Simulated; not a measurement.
## Si16C17 (charge −2): nudged elastic band (part 1 of 3)

- system: Si16C17 (defect cell, 33 atoms in the cell, total charge −2)
- method: DFT PBE, scalar-relativistic, plane waves, PAW, no spin polarisation

The structure derives from a Materials Project entry.

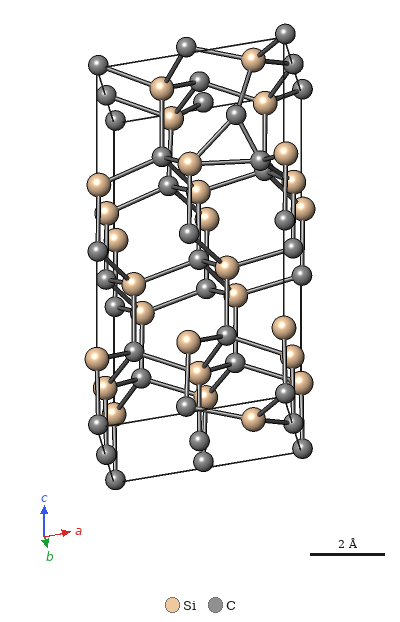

The structure as given in the input (ball-and-stick view of the cell of the calculation, seen at an oblique angle).

Input file
```yaml
crystal:
  lattice:
    - [-3.0941201803, -5.3591733569, 0.0]
    - [6.1882403605, -1.0e-10, 0.0]
    - [0.0, 0.0, 10.1293392031]
  atoms:
    - { symbol: Si, position: [0.3321804142, 0.1673277349, 0.9402247503] }
    - { symbol: Si, position: [0.3373266351, 0.679362202, 0.9357417641] }
    - { symbol: Si, position: [0.8219458307, 0.1676716627, 0.9775821058] }
    - { symbol: Si, position: [0.8375496313, 0.6799501073, 0.9348815844] }
    - { symbol: Si, position: [0.1672910057, 0.8302050712, 0.4320738789] }
    - { symbol: Si, position: [0.1669495907, 0.3322732964, 0.4355369469] }
    - { symbol: Si, position: [0.6667701644, 0.8330089147, 0.4381634715] }
    - { symbol: Si, position: [0.6657230068, 0.3308818538, 0.4378881456] }
    - { symbol: Si, position: [0.4980760241, -0.008229823, 0.6893131926] }
    - { symbol: Si, position: [0.4971591665, 0.4974538743, 0.689163919] }
    - { symbol: Si, position: [1.0110359628, -0.0044579341, 0.6739272592] }
    - { symbol: Si, position: [1.0062031102, 0.5092562846, 0.674214655] }
    - { symbol: Si, position: [0.4909078309, -0.0025616481, 0.1951159329] }
    - { symbol: Si, position: [0.4998965023, 0.5025015742, 0.1857713333] }
    - { symbol: Si, position: [1.0002111819, 0.0003244186, 0.1910841491] }
    - { symbol: Si, position: [0.9983038463, 0.5019679667, 0.1878555987] }
    - { symbol: C, position: [0.3330788183, 0.1635952437, 0.7502470989] }
    - { symbol: C, position: [0.3225790402, 0.6570398942, 0.7461644599] }
    - { symbol: C, position: [0.8586203214, 0.1770551323, 0.6960421763] }
    - { symbol: C, position: [0.8350056781, 0.6673700757, 0.7453641362] }
    - { symbol: C, position: [0.1610003232, 0.8304270674, 0.2515271056] }
    - { symbol: C, position: [0.1682902296, 0.3361358695, 0.2487177662] }
    - { symbol: C, position: [0.6638279242, 0.8325248642, 0.2510333119] }
    - { symbol: C, position: [0.6628510624, 0.3346339674, 0.2507435747] }
    - { symbol: C, position: [0.0053870401, -0.0057009876, 0.4893795864] }
    - { symbol: C, position: [0.0029608491, 0.5037001024, 0.4899929361] }
    - { symbol: C, position: [0.4938904524, -0.0046982733, 0.4966757366] }
    - { symbol: C, position: [0.4995776961, 0.4984015138, 0.5012445126] }
    - { symbol: C, position: [0.0073372907, 0.004791096, 0.0089479634] }
    - { symbol: C, position: [0.0036993852, 0.5142210741, 0.0039697302] }
    - { symbol: C, position: [0.4784303462, -0.0036697544, 0.0171673343] }
    - { symbol: C, position: [0.5022734039, 0.5070971469, -0.0023517985] }
    - { symbol: C, position: [0.7378157038, 1.0727172267, 0.8178412172] }
total_charge: -2
basis:
  ecutwfc: 420
  xc_grid: 2
kpoints:
  mp_grid: { grid: [2, 2, 2], shift: [0.0, 0.0, 0.0] }
hamiltonian:
  xc: pbe
scf:
  occupations: { method: gaussian, width: 0.02 }
output:
  forces: true
neb:
  images: 5
  f_tol: 0.05
  max_iterations: 70
  order_check: false
  final_atoms:
    - { symbol: Si, position: [0.342400476, 0.1624503687, 0.9348815844] }
    - { symbol: Si, position: [0.3351473207, 0.6678195858, 0.9402247503] }
    - { symbol: Si, position: [0.8457258321, 0.1780541693, 0.9775821058] }
    - { symbol: Si, position: [0.8420355669, 0.6626733649, 0.9357417641] }
    - { symbol: Si, position: [0.1629140656, 0.8327089943, 0.4320738789] }
    - { symbol: Si, position: [0.165158847, 0.3342769932, 0.4378881456] }
    - { symbol: Si, position: [0.6653237057, 0.8330504093, 0.4355369469] }
    - { symbol: Si, position: [0.6662387503, 0.3332298356, 0.4381634715] }
    - { symbol: Si, position: [0.4845061031, -0.0110359628, 0.6739272592] }
    - { symbol: Si, position: [0.5002947078, 0.5028408335, 0.689163919] }
    - { symbol: Si, position: [1.0030531744, -0.0062031102, 0.674214655] }
    - { symbol: Si, position: [0.9936941529, 0.5019239759, 0.6893131926] }
    - { symbol: Si, position: [0.5001132368, -0.0002111819, 0.1910841491] }
    - { symbol: Si, position: [0.5026050719, 0.5001034977, 0.1857713333] }
    - { symbol: Si, position: [1.0036641204, 0.0016961537, 0.1878555987] }
    - { symbol: Si, position: [1.006530521, 0.5090921691, 0.1951159329] }
    - { symbol: C, position: [0.3323643976, 0.1649943219, 0.7453641362] }
    - { symbol: C, position: [0.3305164254, 0.6669211817, 0.7502470989] }
    - { symbol: C, position: [0.8184348109, 0.1413796786, 0.6960421763] }
    - { symbol: C, position: [0.834460854, 0.6774209598, 0.7461644599] }
    - { symbol: C, position: [0.1694267442, 0.8389996768, 0.2515271056] }
    - { symbol: C, position: [0.171782905, 0.3371489376, 0.2507435747] }
    - { symbol: C, position: [0.6678456399, 0.8317097704, 0.2487177662] }
    - { symbol: C, position: [0.66869694, 0.3361720758, 0.2510333119] }
    - { symbol: C, position: [0.0007392534, -0.0029608491, 0.4899929361] }
    - { symbol: C, position: [0.0014112743, 0.5061095476, 0.4966757366] }
    - { symbol: C, position: [0.4889119723, -0.0053870401, 0.4893795864] }
    - { symbol: C, position: [0.4988238177, 0.5004223039, 0.5012445126] }
    - { symbol: C, position: [0.0105216889, -0.0036993852, 0.0039697302] }
    - { symbol: C, position: [0.0178998994, 0.5215696538, 0.0171673343] }
    - { symbol: C, position: [0.4974538053, -0.0073372907, 0.0089479634] }
    - { symbol: C, position: [0.504823743, 0.4977265961, -0.0023517985] }
    - { symbol: C, position: [0.834901523, 1.2621842962, 0.8178412172] }
```

Launched with:
```bash
dft run input.yaml --threads 4 --pin off --max-ram 10240MiB --backend cpu --events-out ev --progress --plain --runs-dir out
```

Log
```
Warning: neb: disabling space-group detection — the band's intermediate images generally break the endpoint symmetry, so no spatial operation reduces the k-mesh or symmetrises the density, except that a semilocal band can use its path's symmetry ahead of convergence; time reversal is kept, so that k and −k are solved as one point where they differ and the mesh holds both, and exact exchange and, on two spinor components, a DFT+U term hold to it where the run has them: on two components no moment then forms, and a state that bears one, which a typed moment (crystal.atoms[].spin; refused beside efield: under a hybrid functional) reaches, can lie lower, under hf by electronvolts; crystal.symmetry.detect: false (a key that needs symmetry detection or time reversal refuses this as the deck is read) with time_reversal: false beside it drops time reversal too
Engine: dft, x86_64-unknown-linux-gnu
Pseudopotentials: kind: paw
Pseudopotential: Si, paw, valence charge 4, recommended cutoff 420 eV (normal), Si.paw
Pseudopotential: C, paw, valence charge 4, recommended cutoff 420 eV (normal), C.paw
Functional definition: PBE
  parameter kappa = 0.804
  parameter beta = 0.06672455060314922
  exchange = pbe_x(kappa = kappa, mu = beta*pi^2/3)
  correlation = pbe_c(beta = beta)
parallel-image band execution: 4 concurrent image workers
NEB image 0
Crystal: 33 atoms, lattice volume = 335.928 Å³
Basis set: ecut = 420 eV, 6603 PW (Γ), exchange–correlation on 90×90×144 points (8 copies of the dense FFT grid, shifted against one another)
Bands: 100, of which v1, the nominal top of the filled ones, is band 67 counted from 1 (66 counted from 0)
Symmetry: 1 space group operations
k-points: 8
Non-local potential: Si, projectors of the file, l = 0: 2, l = 1: 2, l = 2: 2
Non-local potential: C, projectors of the file, l = 0: 2, l = 1: 2, l = 2: 1
PAW form: soft (Blöchl's): semilocal exchange-correlation on the pseudo side does not see the compensation charge
PAW one-centre angular grid: Si, 110 points (default); XC on 64 Gauss nodes
PAW one-centre angular grid: C, 110 points (default); XC on 64 Gauss nodes
Initial density: superposition of atomic densities (neutral atoms scaled as one to the charged cell's electrons: chi_scale 0, normalization atom), corrected by the library's trained network
Initial wavefunctions: pseudopotential atomic-orbital guess
Functional: x = pbe(κ = 0.804, μ = 0.2195149727645171), c = pbe(β = 0.06672455060314922)
SCF iter   1: F=—  HF=-14415.527980 eV  |F-HF|=—  |Δ(HF+E_count)|=         —  Δρ=1.70e-2  dr2=2.66e0  ethr=1.77e-3  ⟨swp⟩=6.1  Hψ=3726  notcnv=0  defer=114
preconditioner: auto → Resta (q_TF=auto, 2.341 Å⁻¹)  ε∞=4.9  [insulator: Δε(μ)=0.125 eV  Ē_g=11.874 eV  σ=0.020 eV  W_gap=1.00  n_scr=66 (ndim 8)  ℏωp=23.5 eV  f_vac=0.000  D(μ)=0.00/eV (n_scr^D=0)  ε∞_Penn≈4.9]
SCF iter   2: F=—  HF=-14415.138108 eV  |F-HF|=—  |Δ(HF+E_count)|=   3.90e-1  Δρ=8.95e-3  dr2=4.35e-1  ethr=1.77e-3  ⟨swp⟩=2.5  Hψ=1088  notcnv=0  defer=212
SCF iter   3: F=—  HF=-14415.060089 eV  |F-HF|=—  |Δ(HF+E_count)|=   7.80e-2  Δρ=3.80e-3  dr2=6.17e-2  ethr=3.25e-4  ⟨swp⟩=2.2  Hψ=1307  notcnv=0  defer=216
SCF iter   4: F=—  HF=-14415.051216 eV  |F-HF|=—  |Δ(HF+E_count)|=   8.87e-3  Δρ=2.36e-3  dr2=6.28e-2  ethr=4.61e-5  ⟨swp⟩=2.0  Hψ=1193  notcnv=0  defer=216
SCF iter   5: F=—  HF=-14415.051058 eV  |F-HF|=—  |Δ(HF+E_count)|=   1.58e-4  Δρ=1.32e-3  dr2=1.76e-2  ethr=4.61e-5  ⟨swp⟩=2.1  Hψ=753  notcnv=0  defer=216
SCF iter   6: F=—  HF=-14415.049717 eV  |F-HF|=—  |Δ(HF+E_count)|=   1.34e-3  Δρ=9.67e-4  dr2=9.29e-3  ethr=1.31e-5  ⟨swp⟩=1.1  Hψ=585  notcnv=0  defer=216
SCF iter   7: F=—  HF=-14415.048696 eV  |F-HF|=—  |Δ(HF+E_count)|=   1.02e-3  Δρ=5.82e-4  dr2=3.66e-3  ethr=6.93e-6  ⟨swp⟩=1.5  Hψ=591  notcnv=0  defer=216
SCF iter   8: F=—  HF=-14415.048265 eV  |F-HF|=—  |Δ(HF+E_count)|=   4.31e-4  Δρ=1.28e-4  dr2=1.83e-4  ethr=2.73e-6  ⟨swp⟩=2.0  Hψ=601  notcnv=0  defer=216
SCF iter   9: F=—  HF=-14415.048249 eV  |F-HF|=—  |Δ(HF+E_count)|=   1.54e-5  Δρ=2.71e-5  dr2=5.16e-6  ethr=1.36e-7  ⟨swp⟩=2.0  Hψ=877  notcnv=0  defer=216
SCF iter  10: F=—  HF=-14415.048286 eV  |F-HF|=—  |Δ(HF+E_count)|=   3.69e-5  Δρ=2.22e-5  dr2=4.11e-6  ethr=3.85e-9  ⟨swp⟩=2.0  Hψ=1283  notcnv=0  defer=216
SCF iter  11: F=-14415.048286 eV  HF=-14415.048286 eV  |F-HF|=5.35e-8  |Δ(HF+E_count)|=   3.89e-7  Δρ=3.83e-6  dr2=7.15e-8  ethr=7.46e-11  ⟨swp⟩=4.0  Hψ=2656  notcnv=0
SCF 1 converged in 11 iterations: F = -14415.048286 eV  dr2 = 7.15e-8
  greatest PAW one-centre occupation: 0.693 electrons in one spin orbital (limit 2), on the C atom at site 32 (counted from 0), in its partial waves of l = 0
NSCF: frozen V_eff on 8 k-points
NEB image 6
SCF iter   1: F=—  HF=-14415.527748 eV  |F-HF|=—  |Δ(HF+E_count)|=         —  Δρ=1.70e-2  dr2=2.66e0  ethr=1.77e-3  ⟨swp⟩=6.1  Hψ=3749  notcnv=0  defer=99
SCF iter   2: F=—  HF=-14415.138332 eV  |F-HF|=—  |Δ(HF+E_count)|=   3.89e-1  Δρ=8.97e-3  dr2=4.36e-1  ethr=1.77e-3  ⟨swp⟩=2.4  Hψ=1040  notcnv=0  defer=210
SCF iter   3: F=—  HF=-14415.060101 eV  |F-HF|=—  |Δ(HF+E_count)|=   7.82e-2  Δρ=3.80e-3  dr2=6.18e-2  ethr=3.25e-4  ⟨swp⟩=2.2  Hψ=1307  notcnv=0  defer=216
SCF iter   4: F=—  HF=-14415.051186 eV  |F-HF|=—  |Δ(HF+E_count)|=   8.91e-3  Δρ=2.35e-3  dr2=6.22e-2  ethr=4.61e-5  ⟨swp⟩=2.1  Hψ=1221  notcnv=0  defer=216
SCF iter   5: F=—  HF=-14415.051016 eV  |F-HF|=—  |Δ(HF+E_count)|=   1.70e-4  Δρ=1.31e-3  dr2=1.74e-2  ethr=4.61e-5  ⟨swp⟩=2.1  Hψ=755  notcnv=0  defer=216
SCF iter   6: F=—  HF=-14415.049680 eV  |F-HF|=—  |Δ(HF+E_count)|=   1.34e-3  Δρ=9.59e-4  dr2=9.13e-3  ethr=1.30e-5  ⟨swp⟩=1.1  Hψ=585  notcnv=0  defer=216
SCF iter   7: F=—  HF=-14415.048673 eV  |F-HF|=—  |Δ(HF+E_count)|=   1.01e-3  Δρ=5.74e-4  dr2=3.57e-3  ethr=6.82e-6  ⟨swp⟩=1.5  Hψ=591  notcnv=0  defer=216
SCF iter   8: F=—  HF=-14415.048252 eV  |F-HF|=—  |Δ(HF+E_count)|=   4.21e-4  Δρ=1.24e-4  dr2=1.69e-4  ethr=2.66e-6  ⟨swp⟩=2.0  Hψ=632  notcnv=0  defer=216
SCF iter   9: F=—  HF=-14415.048240 eV  |F-HF|=—  |Δ(HF+E_count)|=   1.19e-5  Δρ=2.46e-5  dr2=4.13e-6  ethr=1.26e-7  ⟨swp⟩=2.1  Hψ=908  notcnv=0  defer=216
SCF iter  10: F=—  HF=-14415.048286 eV  |F-HF|=—  |Δ(HF+E_count)|=   4.64e-5  Δρ=2.01e-5  dr2=3.28e-6  ethr=3.08e-9  ⟨swp⟩=2.0  Hψ=1283  notcnv=0  defer=216
SCF iter  11: F=-14415.048286 eV  HF=-14415.048286 eV  |F-HF|=3.52e-8  |Δ(HF+E_count)|=   3.16e-7  Δρ=3.36e-6  dr2=4.95e-8  ethr=7.46e-11  ⟨swp⟩=4.0  Hψ=2682  notcnv=0
SCF 2 converged in 11 iterations: F = -14415.048286 eV  dr2 = 4.95e-8
[... from here on the iterations of each SCF are left out, up to the last one ...]
NSCF: frozen V_eff on 8 k-points
NEB end point (image 0): max|allowed force component| = 5.778e-3 eV/Å (the criterion of neb.relax_end_points is 1.000e-2)
NEB end point (image 6): max|allowed force component| = 6.274e-3 eV/Å (the criterion of neb.relax_end_points is 1.000e-2)
NEB image 1
preconditioner: auto → Resta (q_TF=auto, 2.341 Å⁻¹)  ε∞=4.9  [insulator: Δε(μ)=0.056 eV  Ē_g=11.887 eV  σ=0.020 eV  W_gap=0.95  n_scr=66 (ndim 8)  ℏωp=23.5 eV  f_vac=0.000  D(μ)=2.11/eV (n_scr^D=2)  ε∞_Penn≈4.9]
SCF 3 converged in 8 iterations: F = -14414.848491 eV  dr2 = 1.25e-8
NEB image 2
preconditioner: auto → Resta (q_TF=auto, 2.341 Å⁻¹)  ε∞=4.9  [insulator: Δε(μ)=0.020 eV  Ē_g=11.892 eV  σ=0.020 eV  W_gap=0.52  n_scr=66 (ndim 8)  ℏωp=23.5 eV  f_vac=0.000  D(μ)=11.07/eV (n_scr^D=96)  ε∞_Penn≈4.9]
preconditioner: auto → Kerker (q_TF=auto, 2.341 Å⁻¹)  [metal: Δε(μ)=0.003 eV  Ē_g=11.928 eV  σ=0.020 eV  W_gap=0.08  n_scr=66 (ndim 8)  ℏωp=23.5 eV  f_vac=0.000  D(μ)=14.04/eV (n_scr^D=122)]
SCF 4 converged in 12 iterations: F = -14414.432326 eV  dr2 = 1.36e-8
NEB image 3
preconditioner: auto → Resta (q_TF=auto, 2.341 Å⁻¹)  ε∞=4.9  [insulator: Δε(μ)=0.041 eV  Ē_g=11.893 eV  σ=0.020 eV  W_gap=0.85  n_scr=66 (ndim 8)  ℏωp=23.5 eV  f_vac=0.000  D(μ)=6.67/eV (n_scr^D=36)  ε∞_Penn≈4.9]
SCF 5 converged in 11 iterations: F = -14414.200708 eV  dr2 = 7.17e-10
NEB image 4
preconditioner: auto → Resta (q_TF=auto, 2.341 Å⁻¹)  ε∞=4.9  [insulator: Δε(μ)=0.053 eV  Ē_g=11.893 eV  σ=0.020 eV  W_gap=0.94  n_scr=66 (ndim 8)  ℏωp=23.5 eV  f_vac=0.000  D(μ)=2.56/eV (n_scr^D=8)  ε∞_Penn≈4.9]
SCF 6 converged in 9 iterations: F = -14414.407027 eV  dr2 = 2.02e-8
NEB image 5
preconditioner: auto → Resta (q_TF=auto, 2.341 Å⁻¹)  ε∞=4.9  [insulator: Δε(μ)=0.028 eV  Ē_g=11.888 eV  σ=0.020 eV  W_gap=0.66  n_scr=66 (ndim 8)  ℏωp=23.5 eV  f_vac=0.000  D(μ)=12.07/eV (n_scr^D=98)  ε∞_Penn≈4.9]
SCF 7 converged in 10 iterations: F = -14414.795923 eV  dr2 = 1.89e-9
NEB iter   1: max|band force component| = 5.271e0 eV/Å  barrier→ = 0.8476 eV  barrier← = 0.8476 eV  Δτ_max = 0.0557 Å  (72 SCF iters)
NEB image 1
Initial density: handed on by an earlier stage of this run
Initial wavefunctions: those handed on with the density
preconditioner: auto → Resta (q_TF=auto, 2.341 Å⁻¹)  ε∞=4.9  [insulator: Δε(μ)=0.070 eV  Ē_g=11.917 eV  σ=0.020 eV  W_gap=0.99  n_scr=66 (ndim 8)  ℏωp=23.5 eV  f_vac=0.000  D(μ)=0.95/eV (n_scr^D=2)  ε∞_Penn≈4.9]
SCF 8 converged in 7 iterations: F = -14414.963654 eV  dr2 = 2.48e-8
NEB image 2
preconditioner: auto → Kerker (q_TF=auto, 2.341 Å⁻¹)  [metal: Δε(μ)=0.005 eV  Ē_g=11.925 eV  σ=0.020 eV  W_gap=0.14  n_scr=66 (ndim 8)  ℏωp=23.5 eV  f_vac=0.000  D(μ)=17.32/eV (n_scr^D=146)]
SCF 9 converged in 9 iterations: F = -14414.755182 eV  dr2 = 6.35e-8
NEB image 3
preconditioner: auto → Resta (q_TF=auto, 2.341 Å⁻¹)  ε∞=4.9  [insulator: Δε(μ)=0.067 eV  Ē_g=11.926 eV  σ=0.020 eV  W_gap=0.98  n_scr=66 (ndim 8)  ℏωp=23.5 eV  f_vac=0.000  D(μ)=0.94/eV (n_scr^D=2)  ε∞_Penn≈4.9]
preconditioner: auto → Kerker (q_TF=auto, 2.341 Å⁻¹)  [metal: Δε(μ)=0.019 eV  Ē_g=11.926 eV  σ=0.020 eV  W_gap=0.49  n_scr=66 (ndim 8)  ℏωp=23.5 eV  f_vac=0.000  D(μ)=12.37/eV (n_scr^D=98)]
SCF 10 converged in 10 iterations: F = -14414.597563 eV  dr2 = 1.57e-8
NEB image 4
preconditioner: auto → Resta (q_TF=auto, 2.341 Å⁻¹)  ε∞=4.9  [insulator: Δε(μ)=0.041 eV  Ē_g=11.926 eV  σ=0.020 eV  W_gap=0.85  n_scr=66 (ndim 8)  ℏωp=23.5 eV  f_vac=0.000  D(μ)=5.40/eV (n_scr^D=22)  ε∞_Penn≈4.9]
SCF 11 converged in 7 iterations: F = -14414.704352 eV  dr2 = 3.93e-8
NEB image 5
preconditioner: auto → Kerker (q_TF=auto, 2.341 Å⁻¹)  [metal: Δε(μ)=0.003 eV  Ē_g=11.920 eV  σ=0.020 eV  W_gap=0.07  n_scr=66 (ndim 8)  ℏωp=23.5 eV  f_vac=0.000  D(μ)=14.13/eV (n_scr^D=134)]
SCF 12 converged in 9 iterations: F = -14414.905975 eV  dr2 = 1.74e-8
NEB iter   2: max|band force component| = 1.598e0 eV/Å  barrier→ = 0.4507 eV  barrier← = 0.4507 eV  Δτ_max = 0.0785 Å  (42 SCF iters)
[... from here on the SCF iterations and repeated set-up lines of each step are left out, up to the last step ...]
NEB image 1
SCF 13 converged in 7 iterations: F = -14415.022573 eV  dr2 = 3.40e-9
NEB image 2
SCF 14 converged in 10 iterations: F = -14414.936068 eV  dr2 = 2.68e-8
NEB image 3
SCF 15 converged in 8 iterations: F = -14414.803432 eV  dr2 = 4.45e-9
NEB image 4
SCF 16 converged in 7 iterations: F = -14414.854295 eV  dr2 = 5.24e-8
NEB image 5
SCF 17 converged in 8 iterations: F = -14414.965035 eV  dr2 = 7.52e-8
NEB iter   3: max|band force component| = 1.115e0 eV/Å  barrier→ = 0.2449 eV  barrier← = 0.2449 eV  Δτ_max = 0.1764 Å  (40 SCF iters)
NEB image 1
SCF 18 converged in 9 iterations: F = -14415.037452 eV  dr2 = 6.95e-9
NEB image 2
SCF 19 converged in 11 iterations: F = -14414.987428 eV  dr2 = 1.58e-8
NEB image 3
SCF 20 converged in 10 iterations: F = -14414.981330 eV  dr2 = 2.86e-8
NEB image 4
SCF 21 converged in 8 iterations: F = -14414.972274 eV  dr2 = 9.95e-8
NEB image 5
SCF 22 converged in 6 iterations: F = -14414.984215 eV  dr2 = 2.94e-8
NEB iter   4: max|band force component| = 9.025e-1 eV/Å  barrier→ = 0.0760 eV  barrier← = 0.0760 eV  Δτ_max = 0.0498 Å  (44 SCF iters)
NEB image 1
SCF 23 converged in 8 iterations: F = -14415.042489 eV  dr2 = 2.20e-8
NEB image 2
SCF 24 converged in 8 iterations: F = -14415.033211 eV  dr2 = 1.14e-8
NEB image 3
SCF 25 converged in 9 iterations: F = -14415.023458 eV  dr2 = 9.33e-8
NEB image 4
SCF 26 converged in 7 iterations: F = -14414.990094 eV  dr2 = 1.20e-8
NEB image 5
SCF 27 converged in 6 iterations: F = -14414.996880 eV  dr2 = 7.26e-8
```

Cost: the PBE path search behind this (33 atoms in its input) took 3.4 min (wall time) on 4 threads of AMD EPYC 7R43 (Zen 3), with a peak memory of 2.1 GiB. The host was shared, and the program was a development build.
